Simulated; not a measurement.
**BeGaH3 (triplet): one geometry, many settings**

What do other methods and options give for BeGaH3 (triplet) at this geometry, and how long do they take?

Method: the settings change from run to run; program: unnamed code, Gaussian basis.

28 further runs of the same task are left out: 8 for a known fault of the program, 13 that didn't finish, 7 set aside as unsound or not needed.

## (1) What is computed

The geometry is a PBE0/def2-TZVP stationary point (not a proven minimum) of the parent state, kept for this charge and spin. No spin-orbit coupling is included. The filled d shell of Ga may be among the frozen orbitals whatever the setting's name suggests; the logs give the count.

5 atoms, charge 0, spin multiplicity 3.

Atoms are counted from 1 here; the program's logs count them from 0.

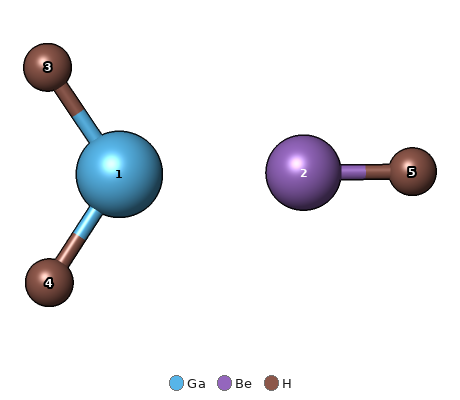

The geometry (gallium blue, beryllium purple, hydrogen brown); atoms are numbered from 1 in the order of the file.

As a file:

```
Ga    0.00000    0.00000    0.27349
Be    0.00000    0.00000   -1.99891
H     0.00000    1.31935    1.14820
H     0.00000   -1.31935    1.14820
H     0.00000    0.00000   -3.34238
```

## (2) CASSCF(4,3)/6-31G*

The input, in.yaml:

```yaml
crystal:
  periodic: [false, false, false]
  atoms:
    - {symbol: Ga, position_ang: [0.000000, 0.000000, 0.273494]}
    - {symbol: Be, position_ang: [0.000000, 0.000000, -1.998913]}
    - {symbol: H, position_ang: [0.000000, 1.319353, 1.148196]}
    - {symbol: H, position_ang: [0.000000, -1.319353, 1.148196]}
    - {symbol: H, position_ang: [0.000000, 0.000000, -3.342377]}
basis:
  gaussian: {orbitals: "6-31G*", fitting: {mean_field: def2-universal-jkfit}}
magnetization: {spin_polarized: false, initial_magnetization: 2}
correlation: {active_space: {window: {electrons: 4, orbitals: 3}}}
accuracy: high
output: {forces: true}
```

Run with:

```console
> dft run in.yaml --threads 1 --pin off --events-out ev --progress --plain --max-ram 2393MiB
```

Log:

```text
Functional definition: HF
  name "HF"
  cite "Fock, Z. Phys. 61, 126 (1930) doi:10.1007/BF01340294"
  parent pbe
  exchange = exact_x
  correlation = 0
371 factors; integrals over basis functions are off by at most 4.2e-1 eV
mean field evaluation 1: about -52766.8109 eV, gradient 1.1e1 eV
mean field evaluation 2: about -52768.3183 eV, gradient 4.7e0 eV
mean field evaluation 4: about -52768.7210 eV, gradient 6.0e-1 eV
mean field evaluation 8: about -52768.7248 eV, gradient 5.5e-9 eV
mean field evaluation 16: about -52767.2656 eV, gradient 5.6e-2 eV
mean field -52768.72479695 eV, -1939.2148683614 hartree, gradient 5.5e-9 eV, S^2 2.000000; 4 other end points of the search recorded, 0 dependent functions left out
reference -52768.72479695 eV, -1939.2148683614 hartree; 20, 18 occupied and 36, 38 virtual orbitals, 371 factors
state -52768.72479695 eV, -1939.2148683614 hartree
the calculation of the forces begins
Total energy: -52768.72479695 eV, -1939.2148683614 hartree
Atom 0 at     0.000000     0.000000     0.273494 Å, force    -0.000000    -0.000000     1.726591 eV/Å
Atom 1 at     0.000000     0.000000    -1.998913 Å, force    -0.000000     0.000000    -0.567976 eV/Å
Atom 2 at     0.000000     1.319353     1.148196 Å, force     0.000000     0.297752    -0.716369 eV/Å
Atom 3 at     0.000000    -1.319353     1.148196 Å, force    -0.000000    -0.297752    -0.716369 eV/Å
Atom 4 at     0.000000     0.000000    -3.342377 Å, force     0.000000    -0.000000     0.274123 eV/Å
Dipole moment:    -0.000000     0.000000    -0.063699 e Å
```

Run time: 21 s. Hardware: 1 thread of AMD EPYC, shared host.

From the report: 9 determinants; active occupations 2.00, 1.00, 1.00. With so small a space the active step adds no correlation: the energy is the mean field's.

## (3) CCSDT/cc-pVDZ

The input, in.yaml:

```yaml
crystal:
  periodic: [false, false, false]
  atoms:
    - {symbol: Ga, position_ang: [0.000000, 0.000000, 0.273494]}
    - {symbol: Be, position_ang: [0.000000, 0.000000, -1.998913]}
    - {symbol: H, position_ang: [0.000000, 1.319353, 1.148196]}
    - {symbol: H, position_ang: [0.000000, -1.319353, 1.148196]}
    - {symbol: H, position_ang: [0.000000, 0.000000, -3.342377]}
basis:
  gaussian: {orbitals: cc-pVDZ}
magnetization: {spin_polarized: true, initial_magnetization: 2}
hamiltonian: {xc: {name: B3LYP}}
correlation: {method: ccsdt, electrons: outside_noble_gas}
```

Same command.

Log (excerpt; [...] marks lines left out):

```text
Functional definition: B3LYP
  name "B3LYP"
  cite "Stephens, Devlin, Chabalowski & Frisch, J. Phys. Chem. 98, 11623 (1994) doi:10.1021/j100096a001"
  cite "Becke, Phys. Rev. A 38, 3098 (1988) doi:10.1103/PhysRevA.38.3098"
  cite "Lee, Yang & Parr, Phys. Rev. B 37, 785 (1988) doi:10.1103/PhysRevB.37.785"
  cite "Vosko, Wilk & Nusair, Can. J. Phys. 58, 1200 (1980) doi:10.1139/p80-159"
[...]
1074 factors; integrals over basis functions are off by at most 2.6e-7 eV
[...]
mean field -52824.99467897 eV, -1941.2827483848 hartree, gradient 2.9e-6 eV, S^2 2.001926; 2 other end points of the search recorded, 0 dependent functions left out
15 core orbitals not correlated: weight in the atoms' cores, before any rotation towards them, 0.997 or more for the frozen orbitals, at most 0.001 for the correlated occupied ones
reference -52775.05702171 eV, -1939.4475733293 hartree; 5, 3 occupied and 36, 38 virtual orbitals, 1074 factors
second order -2.81456685 eV of doubles, -0.24793318 eV of singles
cycle   1  -3.59939215 eV  change   -5.4e-1 eV  update   6.7e-2
[...]
cycle  17  -3.93532010 eV  change    4.0e-7 eV  update   6.1e-7
Total energy: -52778.99234181 eV, -1939.5921936756 hartree
```

Wall time 52 s (1 thread of AMD EPYC, shared host).

From the report: ⟨S²⟩ of the determinant 2.002 (pure triplet: 2.00); correlation -3.9353 eV; T1 0.030; largest double amplitude 0.04. The orbitals are Kohn-Sham ones, so correlation energy and T1 don't compare with those on Hartree-Fock orbitals.

## (4) MP2 on UHF/cc-pVDZ

in.yaml: that of step 3 with these lines changed.

```diff
@@ -11,3 +11,3 @@
 magnetization: {spin_polarized: true, initial_magnetization: 2}
-hamiltonian: {xc: {name: B3LYP}}
-correlation: {method: ccsdt, electrons: outside_noble_gas}
+correlation: {method: mp2, electrons: outside_noble_gas}
+output: {forces: true}
```

Same command.

Log (excerpt; [...] marks lines left out):

```text
Functional definition: HF
  name "HF"
  cite "Fock, Z. Phys. 61, 126 (1930) doi:10.1007/BF01340294"
  parent pbe
[...]
580 factors; integrals over basis functions are off by at most 1.4e-3 eV
[...]
mean field -52775.69666359 eV, -1939.4710797350 hartree, gradient 2.2e-6 eV, S^2 2.002863; 2 other end points of the search recorded, 0 dependent functions left out
15 core orbitals not correlated: weight in the atoms' cores, before any rotation towards them, 0.998 or more for the frozen orbitals, at most 0.001 for the correlated occupied ones
reference -52775.69666359 eV, -1939.4710797350 hartree; 5, 3 occupied and 36, 38 virtual orbitals, 580 factors
second order -2.55622335 eV of doubles, -0.00000000 eV of singles
[...]
Total energy: -52778.25288694 eV, -1939.5650192105 hartree
Atom 0 at     0.000000     0.000000     0.273494 Å, force    -0.000000     0.000000     1.558141 eV/Å
Atom 1 at     0.000000     0.000000    -1.998913 Å, force     0.000000    -0.000000    -0.392061 eV/Å
Atom 2 at     0.000000     1.319353     1.148196 Å, force    -0.000000     0.313476    -0.657228 eV/Å
Atom 3 at     0.000000    -1.319353     1.148196 Å, force     0.000000    -0.313476    -0.657228 eV/Å
Atom 4 at     0.000000     0.000000    -3.342377 Å, force     0.000000    -0.000000     0.148376 eV/Å
Dipole moment:     0.000000    -0.000000    -0.040768 e Å
```

Run time: 12 s. Hardware: 1 thread of AMD EPYC, shared host.

From the report: ⟨S²⟩ of the determinant 2.003 (pure triplet: 2.00).

## (5) CCSD(T) on UHF/cc-pVDZ

in.yaml: that of step 4 with these lines changed.

```diff
@@ -11,3 +11,4 @@
 magnetization: {spin_polarized: true, initial_magnetization: 2}
-correlation: {method: mp2, electrons: outside_noble_gas}
+correlation: {method: ccsd_t, electrons: outside_noble_gas}
+accuracy: high
 output: {forces: true}
```

Same command.

Log (excerpt; [...] marks lines left out):

```text
Functional definition: HF
  name "HF"
  cite "Fock, Z. Phys. 61, 126 (1930) doi:10.1007/BF01340294"
  parent pbe
[...]
1186 factors; integrals over basis functions are off by at most 4.4e-9 eV
[...]
mean field -52775.69679700 eV, -1939.4710846376 hartree, gradient 2.1e-8 eV, S^2 2.002863; 4 other end points of the search recorded, 0 dependent functions left out
determinant -52775.69679700 eV, -1939.4710846376 hartree, with singles and doubles -52779.12048398 eV, -1939.5969028133 hartree
determinant -52774.34576632 eV, -1939.4214351758 hartree, with singles and doubles -52777.70318282 eV, -1939.5448179566 hartree
determinant -52773.71247890 eV, -1939.3981622924 hartree, with singles and doubles -52777.31648489 eV, -1939.5306070698 hartree
15 core orbitals not correlated: weight in the atoms' cores, before any rotation towards them, 0.998 or more for the frozen orbitals, at most 0.001 for the correlated occupied ones
reference -52775.69679700 eV, -1939.4710846376 hartree; 5, 3 occupied and 36, 38 virtual orbitals, 1186 factors
second order -2.55625974 eV of doubles, -0.00000000 eV of singles
cycle   1  -3.42384191 eV  change   -1.5e-4 eV  update   8.6e-4
[...]
cycle  21  -3.42423557 eV  change   2.6e-10 eV  update  5.7e-10
perturbative correction -0.07317538 eV, -0.0026891457 hartree
[...]
Total energy: -52779.19420795 eV, -1939.5996121196 hartree
Atom 0 at     0.000000     0.000000     0.273494 Å, force    -0.000000    -0.000000     1.260987 eV/Å
Atom 1 at     0.000000     0.000000    -1.998913 Å, force     0.000000     0.000000    -0.254690 eV/Å
Atom 2 at     0.000000     1.319353     1.148196 Å, force     0.000000     0.443149    -0.530801 eV/Å
Atom 3 at     0.000000    -1.319353     1.148196 Å, force     0.000000    -0.443149    -0.530801 eV/Å
Atom 4 at     0.000000     0.000000    -3.342377 Å, force    -0.000000    -0.000000     0.055305 eV/Å
Dipole moment:    -0.000000     0.000000    -0.029856 e Å
```

It took 64 s on 1 thread of AMD EPYC, shared host; peak memory 0.3 GiB.

From the report: ⟨S²⟩ of the determinant 2.003 (pure triplet: 2.00); correlation -3.4974 eV; T1 0.024; largest double amplitude 0.04.

## (6) BCCD(T)/cc-pVDZ

in.yaml: that of step 5 with these lines changed.

```diff
@@ -10,5 +10,4 @@
   gaussian: {orbitals: cc-pVDZ}
-magnetization: {spin_polarized: true, initial_magnetization: 2}
-correlation: {method: ccsd_t, electrons: outside_noble_gas}
-accuracy: high
-output: {forces: true}
+magnetization: {spin_polarized: false, initial_magnetization: 2}
+hamiltonian: {xc: {name: r2SCAN}}
+correlation: {method: bccd_t, electrons: valence}
```

Same command.

Log (excerpt; [...] marks lines left out):

```text
Functional definition: r2SCAN
  name "r2SCAN"
  cite "Furness, Kaplan, Ning, Perdew & Sun, J. Phys. Chem. Lett. 11, 8208 (2020) doi:10.1021/acs.jpclett.0c02405"
  cite "Furness, Kaplan, Ning, Perdew & Sun, J. Phys. Chem. Lett. 11, 9248 (2020) doi:10.1021/acs.jpclett.0c03077"
  parent r2scan
[...]
580 factors; integrals over basis functions are off by at most 1.4e-3 eV
[...]
mean field -52822.70571906 eV, -1941.1986306596 hartree, gradient 1.8e-6 eV, S^2 2.000000; 2 other end points of the search recorded, 0 dependent functions left out
[...]
9 core orbitals not correlated, not the lowest: weight in the atoms' cores, before any rotation towards them, 1.000 or more for the frozen orbitals, at most 0.000 for the correlated occupied ones
reference -52774.99999680 eV, -1939.4454777025 hartree; 11, 9 occupied and 36, 38 virtual orbitals, 580 factors
second order -3.62513632 eV of doubles, -0.50864319 eV of singles
cycle   1  -4.47534543 eV  change   -3.5e-1 eV  update   7.1e-2
[...]
cycle  10  -4.72213777 eV  change    2.5e-6 eV  update   2.0e-5
perturbative correction -0.13271073 eV, -0.0048770294 hartree
Total energy: -52779.85484530 eV, -1939.6238900943 hartree
```

Run time: 40 s. Hardware: 1 thread of AMD EPYC, shared host.

From the report: correlation -4.8548 eV; largest double amplitude 0.04.

## (7) CCSD/cc-pVDZ

in.yaml: that of step 6 with these lines changed.

```diff
@@ -11,3 +11,3 @@
 magnetization: {spin_polarized: false, initial_magnetization: 2}
-hamiltonian: {xc: {name: r2SCAN}}
-correlation: {method: bccd_t, electrons: valence}
+hamiltonian: {xc: {name: PBE}}
+correlation: {method: ccsd, electrons: outside_noble_gas}
```

Launched as before.

Log (excerpt; [...] marks lines left out):

```text
Functional definition: PBE
  name "PBE"
  cite "Perdew, Burke & Ernzerhof, Phys. Rev. Lett. 77, 3865 (1996) doi:10.1103/PhysRevLett.77.3865"
  parent pbe
[...]
580 factors; integrals over basis functions are off by at most 1.4e-3 eV
[...]
mean field -52814.25201099 eV, -1940.8879626180 hartree, gradient 3.1e-6 eV, S^2 2.000000; 6 other end points of the search recorded, 0 dependent functions left out
[...]
15 core orbitals not correlated: weight in the atoms' cores, before any rotation towards them, 0.997 or more for the frozen orbitals, at most 0.001 for the correlated occupied ones
reference -52774.71801907 eV, -1939.4351152121 hartree; 5, 3 occupied and 36, 38 virtual orbitals, 580 factors
second order -2.87977215 eV of doubles, -0.36867630 eV of singles
cycle   1  -3.77901961 eV  change   -5.3e-1 eV  update   6.2e-2
[...]
cycle  11  -4.00663138 eV  change   -1.7e-6 eV  update   9.0e-6
Total energy: -52778.72465045 eV, -1939.5823561996 hartree
```

Wall time 44 s (1 thread of AMD EPYC, shared host).

From the report: correlation -4.0066 eV; T1 0.042; largest double amplitude 0.04. The orbitals are Kohn-Sham ones, so correlation energy and T1 don't compare with those on Hartree-Fock orbitals.

## (8) HF/cc-pVDZ

in.yaml: that of step 7 with these lines changed.

```diff
@@ -11,3 +11,3 @@
 magnetization: {spin_polarized: false, initial_magnetization: 2}
-hamiltonian: {xc: {name: PBE}}
-correlation: {method: ccsd, electrons: outside_noble_gas}
+hamiltonian: {xc: hf}
+output: {forces: true, orbitals: {seedname: orbitals}}
```

Launched as before.

Log (excerpt; [...] marks lines left out):

```text
Functional definition: HF
  name "HF"
  cite "Fock, Z. Phys. 61, 126 (1930) doi:10.1007/BF01340294"
  parent pbe
[...]
580 factors; integrals over basis functions are off by at most 1.4e-3 eV
[...]
mean field -52775.66750247 eV, -1939.4700080833 hartree, gradient 1.6e-5 eV, S^2 2.000000; 0 other end points of the search recorded, 0 dependent functions left out
[...]
reference -52775.66750247 eV, -1939.4700080833 hartree; 20, 18 occupied and 36, 38 virtual orbitals, 580 factors
Total energy: -52775.66750247 eV, -1939.4700080833 hartree
Atom 0 at     0.000000     0.000000     0.273494 Å, force     0.000000    -0.000000     1.859067 eV/Å
Atom 1 at     0.000000     0.000000    -1.998913 Å, force     0.000000    -0.000000    -0.578714 eV/Å
Atom 2 at     0.000000     1.319353     1.148196 Å, force    -0.000000     0.218552    -0.740820 eV/Å
Atom 3 at     0.000000    -1.319353     1.148196 Å, force    -0.000000    -0.218552    -0.740820 eV/Å
Atom 4 at     0.000000     0.000000    -3.342377 Å, force    -0.000000     0.000000     0.201288 eV/Å
Dipole moment:     0.000000    -0.000000    -0.027574 e Å
```

It took 6.5 s on 1 thread of AMD EPYC, shared host.

## (9) CISD/6-31G*

in.yaml: that of step 8 with these lines changed.

```diff
@@ -9,5 +9,4 @@
 basis:
-  gaussian: {orbitals: cc-pVDZ}
+  gaussian: {orbitals: "6-31G*"}
 magnetization: {spin_polarized: false, initial_magnetization: 2}
-hamiltonian: {xc: hf}
-output: {forces: true, orbitals: {seedname: orbitals}}
+correlation: {active_space: {ras: {orbitals: [3, 2, 36], electrons: 8, max_holes: 2, max_particles: 2}, fixed_orbitals: true}}
```

Launched as before.

Log:

```text
Functional definition: HF
  name "HF"
  cite "Fock, Z. Phys. 61, 126 (1930) doi:10.1007/BF01340294"
  parent pbe
  exchange = exact_x
  correlation = 0
546 factors; integrals over basis functions are off by at most 6.3e-4 eV
mean field evaluation 1: about -52766.6806 eV, gradient 1.1e1 eV
mean field evaluation 2: about -52766.7552 eV, gradient 1.1e1 eV
mean field evaluation 4: about -52768.6378 eV, gradient 2.1e0 eV
mean field evaluation 8: about -52768.7287 eV, gradient 2.7e-1 eV
mean field evaluation 16: about -52767.9280 eV, gradient 3.0e0 eV
mean field evaluation 32: about -52768.7293 eV, gradient 1.3e-6 eV
mean field -52768.72933192 eV, -1939.2150350187 hartree, gradient 1.3e-6 eV, S^2 2.000000; 3 other end points of the search recorded, 0 dependent functions left out
reference -52768.72933192 eV, -1939.2150350187 hartree; 20, 18 occupied and 36, 38 virtual orbitals, 546 factors
state -52771.43370282 eV, -1939.3144188162 hartree
Total energy: -52771.43370282 eV, -1939.3144188162 hartree
```

It took 15 s on 1 thread of AMD EPYC, shared host.

From the report: 28,464 determinants.

## (10) All runs side by side

Where basis and cores are those of an earlier UCCSDT(Q)/cc-pVDZ run (-52779.2255 eV), and the state is the same kind, the miss against it is given.

```tsv
level	correlated	functions	energy (eV)	from UCCSDT(Q) (meV)	time
CASSCF(4,3)/6-31G*		56	-52768.7248		21 s
CCSDT/cc-pVDZ (on B3LYP orbitals)	outside noble gas	56	-52778.9923	233.2	52 s
MP2 on UHF/cc-pVDZ	outside noble gas	56	-52778.2529	972.6	12 s
CCSD(T) on UHF/cc-pVDZ	outside noble gas	56	-52779.1942	31.3	64 s
BCCD(T)/cc-pVDZ (on r2SCAN orbitals)	valence	56	-52779.8548		40 s
CCSD/cc-pVDZ (on PBE orbitals)	outside noble gas	56	-52778.7247	500.9	44 s
HF/cc-pVDZ		56	-52775.6675	3558.0	6.5 s
CISD/6-31G*	outside noble gas	56	-52771.4337		15 s
```

## (11) Outcome

| quantity | value |
| --- | --- |
| runs | 8 |
| quickest | HF/cc-pVDZ, 6.5 s |
| slowest | CCSD(T) on UHF/cc-pVDZ, 64 s |

Total energies in different bases, with other cores or another treatment of relativity can't be set against each other. CCSD(T) on UHF/cc-pVDZ took 10 times as long as HF/cc-pVDZ; the jobs differ in more than the method. Among the correlated runs with a miss given, it spans +31 to +973 meV. Hartree-Fock, CASSCF and CASCI lack dynamic correlation by design. Cores frozen from Kohn-Sham orbitals shift the total energy.
